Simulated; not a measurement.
# Run report: LaMg, single-point calculation

LaMg (Pmma, 4 atoms in the cell), computed with DFT, PBEsol, plane waves, PAW, no spin polarisation.

The structure derives from a Materials Project entry. Figures and captions count atoms from 1; the log counts them from 0 in places.

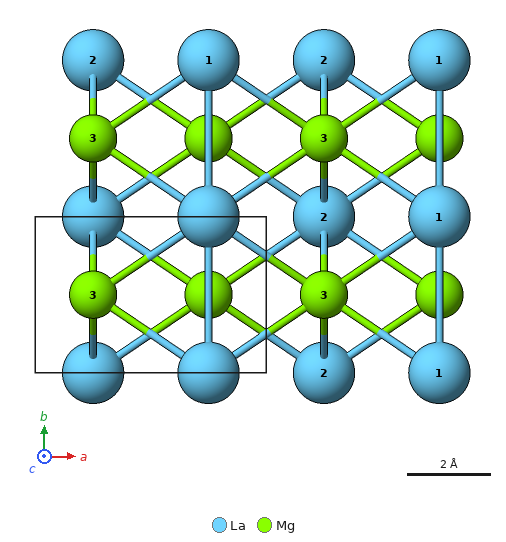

The input geometry (ball-and-stick view of the cell of the calculation, repeated 2 × 2 × 1, along the c axis; atoms are numbered from 1 in the order of the input). An atom can appear more than once, as a periodic image.

### Input
```yaml
crystal:
  lattice:
    - [5.615473732, 0.0, 0.0]
    - [0.0, 3.8014593257, 0.0]
    - [0.0, 0.0, 5.789011525]
  atoms:
    - { symbol: La, position: [0.75, 0.0, 0.79310348] }
    - { symbol: La, position: [0.25, 0.0, 0.20689652] }
    - { symbol: Mg, position: [0.25, 0.5, 0.69324095] }
    - { symbol: Mg, position: [0.75, 0.5, 0.30675905] }
basis:
  ecutwfc: "550 eV"
  ecutrho_ratio: 4
kpoints:
  mp_grid: { grid: [6, 10, 6] }
hamiltonian:
  xc: pbesol
scf:
  occupations: { method: gaussian, width: 0.05 }
output:
  forces: true
  stress: true
```

Run on 4 threads of Arm Neoverse V1, 24 GiB of memory available, shared host.

Command:
```bash
dft run input.yaml --threads 4 --pin off --max-ram 9216MiB --backend cpu --events-out ev --progress --plain --runs-dir out
```

### Log
```
Engine: dft, aarch64-unknown-linux-gnu
Pseudopotentials: kind: paw
Pseudopotential: La, paw, valence charge 11, recommended cutoff 420 eV (normal), La.paw
Pseudopotential: Mg, paw, valence charge 10, recommended cutoff 420 eV (normal), Mg.paw
Functional definition: PBEsol
  exchange = pbesol_x
  correlation = pbesol_c
Crystal: 4 atoms, lattice volume = 123.578 Å³
Basis set: ecut = 550 eV, 3605 PW (Γ), exchange–correlation on 90×60×90 points (8 copies of the dense FFT grid, shifted against one another)
Bands: 25, of which v1, the nominal top of the filled ones, is band 21 counted from 1 (20 counted from 0)
Symmetry: 8 space group operations
Space group: Pmma (ITA 51), of the structure as read, at distance tolerance 5.0e-5 Å
k-points: 96 of 360
Non-local potential: La, projectors of the file, l = 0: 3, l = 1: 2, l = 2: 2, l = 3: 3
Non-local potential: Mg, projectors of the file, l = 0: 3, l = 1: 2, l = 2: 1
PAW form: soft (Blöchl's): semilocal exchange-correlation on the pseudo side does not see the compensation charge
PAW frozen core: La, regenerated for the run's functional, and the local potential with it (the file was generated under x = pbe(κ = 0.804, μ = 0.2195149727645171), c = pbe(β = 0.06672455060314922))
PAW frozen core: Mg, regenerated for the run's functional, and the local potential with it (the file was generated under x = pbe(κ = 0.804, μ = 0.2195149727645171), c = pbe(β = 0.06672455060314922))
PAW one-centre angular grid: La, 590 points (default); XC on 64 Gauss nodes
PAW one-centre angular grid: Mg, 110 points (default); XC on 64 Gauss nodes
Initial density: superposition of atomic densities (neutral atoms: chi_scale 0, normalization atom), corrected by the library's trained network
Initial wavefunctions: pseudopotential atomic-orbital guess
Functional: x = pbesol(κ = 0.804, μ = 0.12345679012345678), c = pbesol(β = 0.046)
SCF iter   1: F=—  HF=-16146.969539 eV  |F-HF|=—  |Δ(HF+E_count)|=         —  Δρ=2.42e-3  dr2=8.25e-3  ethr=1.77e-3  ⟨swp⟩=8.7  Hψ=13091  notcnv=0
preconditioner: auto → Kerker (q_TF=auto, 2.279 Å⁻¹)  [metal: Δε(μ)=0.011 eV  Ē_g=2.375 eV  σ=0.050 eV  W_gap=0.12  n_scr=30 (ndim 8)  ℏωp=10.6 eV  f_vac=0.000  D(μ)=3.86/eV (n_scr^D=30)]
SCF iter   2: F=—  HF=-16146.971035 eV  |F-HF|=—  |Δ(HF+E_count)|=   1.50e-3  Δρ=1.27e-3  dr2=1.90e-3  ethr=1.96e-5  ⟨swp⟩=2.9  Hψ=5454  notcnv=0  defer=4
SCF iter   3: F=—  HF=-16146.971015 eV  |F-HF|=—  |Δ(HF+E_count)|=   1.97e-5  Δρ=3.90e-4  dr2=3.46e-4  ethr=4.53e-6  ⟨swp⟩=2.5  Hψ=4567  notcnv=0  defer=4
SCF iter   4: F=—  HF=-16146.970988 eV  |F-HF|=—  |Δ(HF+E_count)|=   2.72e-5  Δρ=1.08e-4  dr2=3.92e-5  ethr=8.24e-7  ⟨swp⟩=1.9  Hψ=2662  notcnv=0  defer=4
SCF iter   5: F=—  HF=-16146.970953 eV  |F-HF|=—  |Δ(HF+E_count)|=   3.51e-5  Δρ=4.02e-5  dr2=5.25e-6  ethr=9.33e-8  ⟨swp⟩=2.7  Hψ=3831  notcnv=0  defer=4
SCF iter   6: F=—  HF=-16146.970952 eV  |F-HF|=—  |Δ(HF+E_count)|=   9.36e-7  Δρ=1.18e-5  dr2=4.87e-7  ethr=1.25e-8  ⟨swp⟩=2.0  Hψ=3085  notcnv=0  defer=4
SCF iter   7: F=-16146.970952 eV  HF=-16146.970952 eV  |F-HF|=1.23e-8  |Δ(HF+E_count)|=   1.16e-7  Δρ=2.21e-6  dr2=1.82e-8  ethr=2.38e-10  ⟨swp⟩=5.2  Hψ=8762  notcnv=0
SCF 1 converged in 7 iterations: F = -16146.970952 eV  dr2 = 1.82e-8
  greatest PAW one-centre occupation: 1.000 electrons in one spin orbital (limit 2), on the Mg atom at site 3 (counted from 0), in its partial waves of l = 0
```

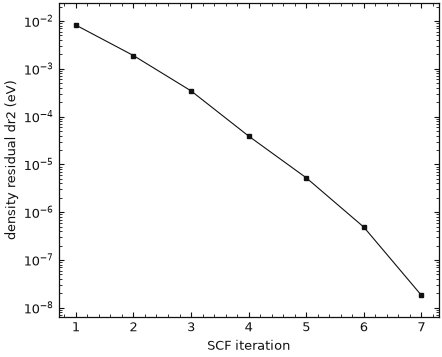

Convergence of the self-consistent field: density residual dr2 against the SCF iteration. The residual falls at every step.

```
SCF converged after 7 iterations
Free energy (F): -16146.970952 eV
Harris-Foulkes:  -16146.970952 eV  (|F-HF|=1.23e-8)
Internal energy: -16146.966135 eV  (E = F + TS)
E sigma→0 (E₀):  -16146.968543 eV
Entropy (-TS):   -0.004817 eV (-1.204 meV/atom)
Fermi energy:    8.454440 eV
--- Per-component energies (eV) ---
  E_band       = -796.392940
  E_kinetic    = 532.921343
  E_local      = -4015.061576  (includes V_loc(G=0)·N_el)
  E_nonlocal   = 385.419308
  E_hartree    = 1424.160508
  E_xc         = -331.617525
  E_vxc        = -365.629572  (∫ρ·V_xc dr)
  E_paw        = -11218.780467  (= ΣΔE_a)
  E_vpaw       = -182.364473  (= ΣTr[D̂ρ^β])
  E_aug_tail   = -0.000006  (compensation charges beyond the density's cutoff)
  E_ewald      = -2924.464463
  E_core_change = 0.456743  (= ΣΔE_core)
  E_smearing   = -0.004817  (= −TS)
  E_closure    = -0.000000  (closes the sum)
  Σ components = -16146.970952   (vs F -16146.970952, Δ=0.00e0)
--- Forces (eV/Å), atoms counted from 1 ---
  atom   1  La     0.00000000     0.00000000    -0.06072237
  atom   2  La     0.00000000     0.00000000     0.06072237
  atom   3  Mg     0.00000000     0.00000000     0.08488882
  atom   4  Mg     0.00000000     0.00000000    -0.08488882
  max |Σ_I F_I| component: 0.00e0 eV/Å
--- Stress (GPa, compression-positive) ---
       -1.326071       0.000000       0.000000
        0.000000      -1.473124       0.000000
        0.000000       0.000000      -1.753729
  P = ⅓ Tr σ = -1.5176 GPa (-15.176 kbar)
```

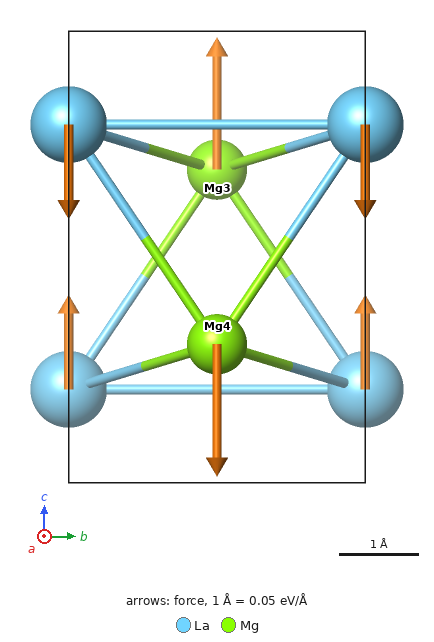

Forces on the atoms as orange arrows (ball-and-stick view of the cell of the calculation, along the a axis; atoms are numbered from 1 in the order of the input). The largest act on Mg3, Mg4 (0.08 eV/Å); La1, La2 (0.06 eV/Å). The geometry is not a stationary point of this energy.

### Key numbers

| quantity | value |
| --- | --- |
| outcome | converged |
| space group (tolerance 0.01 Å) | Pmma (51) |
| electrons treated | 42 |
| free energy | −16146.9710 eV |
| Fermi energy | 8.454 eV |
| pressure | −1.52 GPa |
| largest force (length of the vector) | 0.085 eV/Å |
| wall time | 7.4 s (CPU time 28 s) |
| peak memory | 0.68 GiB |

### Notes

Settings chosen away from the usual ones: basis.ecutwfc = "550 eV".
